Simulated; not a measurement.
## Molecular dynamics of NbN₂H₅O₂ (part 1 of 2)

System: NbN₂H₅O₂.
Method: RKS revPBE-d4/def2-SVP.

The geometry comes from this level: PBE0-D4/def2-TZVP. Figures and captions count atoms from 1; the log counts them from 0 in places.

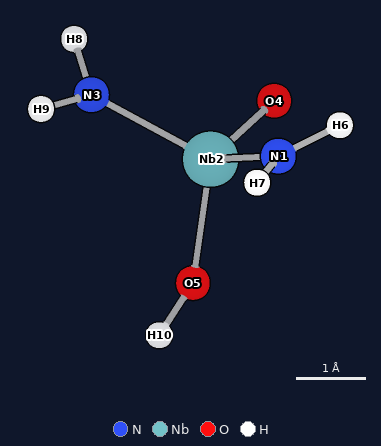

Figure 1. The input geometry (ball-and-stick view, seen at a tilt; atoms are numbered from 1 in the order of the input). Sticks mark near contacts.

### Input file
```yaml
crystal:
  periodic: [false, false, false]
  atoms:
    - {symbol: N, position_ang: [-1.613580, 0.682702, -0.111823]}
    - {symbol: Nb, position_ang: [-0.048356, -0.526424, -0.162233]}
    - {symbol: N, position_ang: [1.261629, -0.024536, 1.232829]}
    - {symbol: O, position_ang: [-0.600723, -2.088289, 0.199309]}
    - {symbol: O, position_ang: [0.764709, -0.513817, -1.894941]}
    - {symbol: H, position_ang: [-2.553680, 0.372750, 0.085829]}
    - {symbol: H, position_ang: [-1.604840, 1.683193, -0.248012]}
    - {symbol: H, position_ang: [1.542609, -0.640019, 1.981998]}
    - {symbol: H, position_ang: [1.702698, 0.876553, 1.347382]}
    - {symbol: H, position_ang: [1.232735, 0.126586, -2.427438]}
basis:
  gaussian: {orbitals: def2-SVP}
hamiltonian: {xc: {name: revPBE}, dispersion: d4}
md: {timestep: 2 fs, n_steps: 20, ensemble: nve, temperature: 1500, initial_velocities: maxwell_boltzmann, seed: 272}
```

Hardware: 4 threads of AMD EPYC, 23 GiB of memory available, shared host.

Command:
```bash
dft run in.yaml --threads 4 --pin off --events-out ev --progress --plain --max-ram 10444MiB
```

### Output
```
Functional definition: revPBE
  name "revPBE"
  cite "Zhang & Yang, Phys. Rev. Lett. 80, 890 (1998) doi:10.1103/PhysRevLett.80.890"
  cite "Perdew, Burke & Ernzerhof, Phys. Rev. Lett. 77, 3865 (1996) doi:10.1103/PhysRevLett.77.3865"
  parameter kappa = 1.245
  parameter beta = 0.06672455060314922
  exchange = pbe_x(kappa = kappa, mu = beta*pi^2/3)
  correlation = pbe_c(beta = beta)
1197 factors; their error is unknown
mean field evaluation 1: about -8678.9525 eV, gradient 1.2e2 eV
mean field evaluation 2: about -8439.1190 eV, gradient 3.2e2 eV
mean field evaluation 4: about -8700.9197 eV, gradient 4.8e1 eV
mean field evaluation 8: about -8705.0041 eV, gradient 1.6e0 eV
mean field evaluation 16: about -8704.9671 eV, gradient 3.6e-3 eV
mean field -8704.96707864 eV, -319.9016397014 hartree, gradient 3.5e-5 eV, S^2 0.000000; 0 other end points of the search recorded, 0 dependent functions left out
the calculation of the forces begins
reference -8704.96717507 eV, -319.9016432453 hartree; 24, 24 occupied and 88, 88 virtual orbitals, 1197 factors
md step     0: t =     0.00 fs  T =  1500.0 K  F+E_penalty+E_count = -8705.54777223 eV  E_kin = 1.551120 eV  conserved = -8703.99665224 eV  (30 SCF iters)
these checks for a lower state are left out or cut short: starts, cluster_reference, orbital_swaps, neighbouring_geometries, increment
1197 factors; their error is unknown
mean field -8704.25392133 eV, -319.8754316535 hartree, gradient 9.7e-6 eV, S^2 0.000000; 0 other end points of the search recorded, 0 dependent functions left out
[... from here on the field's lines of each further geometry are left out, up to the last ...]
md step     1: t =     2.00 fs  T =  1152.4 K  F+E_penalty+E_count = -8704.82999150 eV  E_kin = 1.191706 eV  conserved = -8703.63828532 eV  (32 SCF iters, 9 dispersion substeps)
md step     2: t =     4.00 fs  T =  1223.0 K  F+E_penalty+E_count = -8704.98882974 eV  E_kin = 1.264648 eV  conserved = -8703.72418149 eV  (40 SCF iters, 9 dispersion substeps)
md step     3: t =     6.00 fs  T =   991.6 K  F+E_penalty+E_count = -8704.74911019 eV  E_kin = 1.025400 eV  conserved = -8703.72371030 eV  (33 SCF iters, 9 dispersion substeps)
md step     4: t =     8.00 fs  T =  1059.5 K  F+E_penalty+E_count = -8704.79907117 eV  E_kin = 1.095593 eV  conserved = -8703.70347769 eV  (33 SCF iters, 9 dispersion substeps)
md step     5: t =    10.00 fs  T =   958.8 K  F+E_penalty+E_count = -8704.48992870 eV  E_kin = 0.991508 eV  conserved = -8703.49842047 eV  (40 SCF iters, 9 dispersion substeps)
md step     6: t =    12.00 fs  T =   889.8 K  F+E_penalty+E_count = -8704.46791876 eV  E_kin = 0.920084 eV  conserved = -8703.54783465 eV  (42 SCF iters, 9 dispersion substeps)
md step     7: t =    14.00 fs  T =   780.6 K  F+E_penalty+E_count = -8704.32491350 eV  E_kin = 0.807223 eV  conserved = -8703.51769009 eV  (33 SCF iters, 9 dispersion substeps)
md step     8: t =    16.00 fs  T =   694.1 K  F+E_penalty+E_count = -8704.23785703 eV  E_kin = 0.717744 eV  conserved = -8703.52011306 eV  (41 SCF iters, 9 dispersion substeps)
md step     9: t =    18.00 fs  T =   735.9 K  F+E_penalty+E_count = -8704.11689222 eV  E_kin = 0.760957 eV  conserved = -8703.35593472 eV  (41 SCF iters, 9 dispersion substeps)
md step    10: t =    20.00 fs  T =   843.7 K  F+E_penalty+E_count = -8703.67381313 eV  E_kin = 0.872408 eV  conserved = -8702.80140542 eV  (40 SCF iters, 9 dispersion substeps)
md step    11: t =    22.00 fs  T =   630.2 K  F+E_penalty+E_count = -8703.46195494 eV  E_kin = 0.651707 eV  conserved = -8702.81024777 eV  (34 SCF iters, 9 dispersion substeps)
md step    12: t =    24.00 fs  T =  1052.6 K  F+E_penalty+E_count = -8703.94694361 eV  E_kin = 1.088516 eV  conserved = -8702.85842725 eV  (33 SCF iters, 9 dispersion substeps)
md step    13: t =    26.00 fs  T =   795.1 K  F+E_penalty+E_count = -8703.47089892 eV  E_kin = 0.822170 eV  conserved = -8702.64872843 eV  (41 SCF iters, 9 dispersion substeps)
md step    14: t =    28.00 fs  T =  1604.1 K  F+E_penalty+E_count = -8703.60074813 eV  E_kin = 1.658746 eV  conserved = -8701.94200224 eV  (39 SCF iters, 9 dispersion substeps)
md step    15: t =    30.00 fs  T =   851.1 K  F+E_penalty+E_count = -8702.94707027 eV  E_kin = 0.880066 eV  conserved = -8702.06700388 eV  (33 SCF iters, 9 dispersion substeps)
md step    16: t =    32.00 fs  T =  1209.9 K  F+E_penalty+E_count = -8703.28535442 eV  E_kin = 1.251121 eV  conserved = -8702.03423383 eV  (34 SCF iters, 9 dispersion substeps)
md step    17: t =    34.00 fs  T =  2141.0 K  F+E_penalty+E_count = -8704.57952727 eV  E_kin = 2.213920 eV  conserved = -8702.36560759 eV  (41 SCF iters, 9 dispersion substeps)
md step    18: t =    36.00 fs  T = 10112.1 K  F+E_penalty+E_count = -8698.17450672 eV  E_kin = 10.456719 eV  conserved = -8687.71778769 eV  (38 SCF iters, 11 dispersion substeps)
WARN: at step 19 the energy moved +62824.8 meV off the work of the forces, which amounts to +24301.705 K. Such steps counted: 1; another is reported when that count doubles or it is the largest. The electronic state may have changed, which in a crystal more k-points or another scf.occupations.width can prevent. At a collision, shorten md.timestep. If it recurs at most steps, use a smearing in place of tetrahedra, or tighten scf.convergence.dr2_threshold (accuracy in a Gaussian basis)
md step    19: t =    38.00 fs  T = 53111.1 K  F+E_penalty+E_count = -8698.60235226 eV  E_kin = 54.921118 eV  conserved = -8643.68123423 eV  (112 SCF iters, 21 dispersion substeps)
the calculation of the forces begins
reference -8697.73317432 eV, -319.6357986209 hartree; 24, 24 occupied and 88, 88 virtual orbitals, 1197 factors
1197 factors; their error is unknown
mean field evaluation 256: about -8695.7906 eV, gradient 1.9e1 eV
mean field evaluation 288: about -8697.5482 eV, gradient 2.4e-1 eV
mean field -8697.73307367 eV, -319.6357949222 hartree, gradient 1.1e-5 eV, S^2 0.000000; 6 other end points of the search recorded, 0 dependent functions left out
the calculation of the forces begins
reference -8697.73317432 eV, -319.6357986209 hartree; 24, 24 occupied and 88, 88 virtual orbitals, 1197 factors
md step    20: t =    40.00 fs  T = 52403.3 K  F+E_penalty+E_count = -8698.32274236 eV  E_kin = 54.189196 eV  conserved = -8644.13354590 eV  (377 SCF iters, 51 dispersion substeps)
```

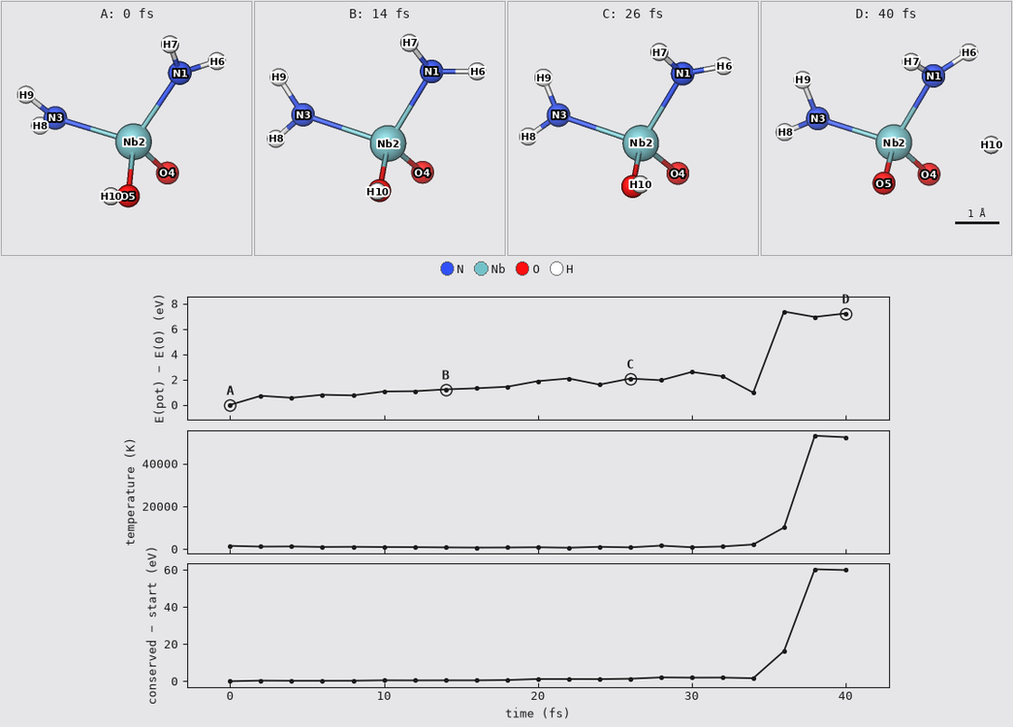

Figure 2. Frames of the molecular dynamics (ball-and-stick, seen at a tilt) above the curves, on which the letters mark them. The trajectory kept here has 21 frames over 40 fs. The temperature starts at 1500 K, ranges from 630 to 53111 K and averages 11341 K over the second half. The potential energy ends 7.225 eV above its first value. The conserved quantity stays within 60 eV. After an unweighted best fit of the last frame on the first, the root-mean-square displacement is 1.23 Å, and H10 has moved furthest (3.27 Å).

```
Total energy: -8698.32284300 eV, -319.6574685454 hartree
Atom 0 at    -1.407656     0.760014    -0.292200 Å, force    -0.649233     2.642694    -0.410079 eV/Å
Atom 1 at    -0.050200    -0.603954    -0.115960 Å, force    -0.410610     1.108954    -2.619083 eV/Å
Atom 2 at     1.206909     0.066714     1.100019 Å, force     4.415065     1.524531     5.533554 eV/Å
Atom 3 at    -0.652098    -2.128079     0.216852 Å, force    -1.371190    -4.378196     0.890488 eV/Å
Atom 4 at     0.801726    -0.349084    -1.671411 Å, force     0.620933    -0.089225    -1.647576 eV/Å
Atom 5 at    -2.419255     0.761728    -0.084712 Å, force     0.329854     0.573261    -0.274827 eV/Å
Atom 6 at    -0.949685     1.676064    -0.645732 Å, force    -1.568411    -1.322858     0.541946 eV/Å
Atom 7 at     1.896933    -0.424763     1.833498 Å, force    -1.810665     1.423873    -1.796059 eV/Å
Atom 8 at     1.207531     1.121964     1.285011 Å, force     0.434811    -1.473454    -0.232773 eV/Å
Atom 9 at    -1.119210     2.104521    -5.387537 Å, force     0.009447    -0.009581     0.014409 eV/Å
Dipole moment:    -0.069014     0.879906     0.716218 e Å
```

### Trajectory as extended XYZ (Å, eV, eV/Å), 21 frames, from step=0 to step=20
```
10
Properties=species:S:1:pos:R:3:forces:R:3 step=0 time_fs=0.0 energy=-8705.54777 temperature=1500.0
N    -1.6136    0.6827   -0.1118    0.3735  -0.2807  -0.0176
Nb   -0.0484   -0.5264   -0.1622    0.2774   0.7798  -0.1862
N     1.2616   -0.0245    1.2328   -0.2882  -0.1205  -0.3494
O    -0.6007   -2.0883    0.1993   -0.4167  -1.1621   0.2810
O     0.7647   -0.5138   -1.8949   -0.1673  -0.4977  -0.0060
H    -2.5537    0.3728    0.0858   -0.6835  -0.1526   0.1340
H    -1.6048    1.6832   -0.2480   -0.0418   0.6968  -0.0863
H     1.5426   -0.6400    1.9820    0.2383  -0.3824   0.5523
H     1.7027    0.8766    1.3474    0.3271   0.6109   0.1214
H     1.2327    0.1266   -2.4274    0.3811   0.5086  -0.4433
10
Properties=species:S:1:pos:R:3:forces:R:3 step=1 time_fs=2.0 energy=-8704.82999 temperature=1152.4
N    -1.5976    0.6999   -0.1175   -2.8285  -4.8047   0.6985
Nb   -0.0522   -0.5391   -0.1634    1.0593   2.4497  -0.0299
N     1.2779   -0.0129    1.2491   -0.0788   4.5121  -1.8527
O    -0.6037   -2.0767    0.2101   -0.7172  -2.2493   0.3944
O     0.7682   -0.4850   -1.9013   -1.9099  -3.0621   2.4944
H    -2.6574    0.4170   -0.0270    2.4314   0.3391  -0.1040
H    -1.6204    1.6368   -0.2319    0.1912   4.5953  -0.5863
H     1.6080   -0.6326    1.9158    1.0952  -1.7177   2.1768
H     1.7190    1.0140    1.4234   -1.2249  -2.9991  -0.4829
H     1.1657    0.1109   -2.4467    1.9823   2.9366  -2.7081
10
Properties=species:S:1:pos:R:3:forces:R:3 step=2 time_fs=4.0 energy=-8704.98883 temperature=1223.0
N    -1.5894    0.7039   -0.1213   -3.1763   1.3473  -0.3388
Nb   -0.0556   -0.5508   -0.1647    1.7329   3.8217   0.2066
N     1.2939    0.0111    1.2602    0.8535   1.3976   0.6826
O    -0.6084   -2.0706    0.2218   -0.9681  -3.0932   0.4576
O     0.7672   -0.4636   -1.9015    1.0246   1.3120  -1.8870
H    -2.6680    0.4742   -0.1438    2.4505   0.0740   0.2291
H    -1.6286    1.7663   -0.2383    0.5420  -1.4336   0.1292
H     1.7153   -0.6909    1.9329   -0.4603   1.0390  -0.6441
H     1.6884    1.0365    1.4809   -0.9751  -2.8328  -0.5800
H     1.1745    0.2077   -2.5696   -1.0237  -1.6320   1.7448
10
Properties=species:S:1:pos:R:3:forces:R:3 step=3 time_fs=6.0 energy=-8704.74911 temperature=991.6
N    -1.5900    0.7115   -0.1260   -0.3095   3.4395  -0.5030
Nb   -0.0582   -0.5608   -0.1658    2.1422   4.5997   0.4274
N     1.3124    0.0390    1.2732   -0.2863  -3.8772   0.2148
O    -0.6155   -2.0719    0.2346   -1.0296  -3.3115   0.4013
O     0.7686   -0.4390   -1.9064    1.1105   1.6888  -2.3570
H    -2.5847    0.5342   -0.2518   -0.4330  -0.6551   0.2269
H    -1.6160    1.8410   -0.2397    0.7034  -3.0520   0.2992
H     1.8049   -0.7094    1.9254   -1.2447   1.9370  -1.4574
H     1.6205    0.9506    1.5161    0.5737   1.3755   0.3238
H     1.1441    0.2420   -2.6258   -1.2268  -2.1448   2.4239
10
Properties=species:S:1:pos:R:3:forces:R:3 step=4 time_fs=8.0 energy=-8704.79907 temperature=1059.5
N    -1.5914    0.7287   -0.1321    2.6778   2.2306   0.1734
Nb   -0.0600   -0.5690   -0.1667    2.1774   4.6609   0.6117
N     1.3300    0.0562    1.2868   -1.9791  -6.0344  -2.0730
O    -0.6251   -2.0812    0.2484   -0.8510  -2.8673   0.2001
O     0.7727   -0.4104   -1.9169   -0.5762  -1.1427   0.9935
H    -2.5180    0.5692   -0.3511   -3.1609  -1.2149  -0.3560
H    -1.5765    1.7988   -0.2296    0.6975  -1.5462   0.1899
H     1.8469   -0.6537    1.8621   -0.6004   0.6485  -0.4176
H     1.5745    0.9174    1.5638    1.3213   4.6479   1.2703
H     1.0667    0.1941   -2.5890    0.2937   0.6176  -0.5924
10
Properties=species:S:1:pos:R:3:forces:R:3 step=5 time_fs=10.0 energy=-8704.48993 temperature=958.8
N    -1.5854    0.7520   -0.1377   -1.3215  -4.6074  -0.4141
Nb   -0.0609   -0.5752   -0.1674    1.8964   4.1287   0.8522
N     1.3421    0.0568    1.2947   -2.8827   3.8786  -2.5189
O    -0.6367   -2.0974    0.2626   -0.5140  -1.9960  -0.1093
O     0.7754   -0.3845   -1.9251   -1.9206  -4.2568   4.9070
H    -2.5724    0.5576   -0.4641    0.9797  -0.2038   0.7072
H    -1.5103    1.6973   -0.2123    0.7762   4.1321  -0.2914
H     1.8659   -0.5732    1.7828    2.0177  -2.5711   2.1849
H     1.5791    1.0621    1.6601   -0.5462  -2.1764  -1.0559
H     1.0006    0.1699   -2.5750    1.5151   3.6721  -4.2618
```
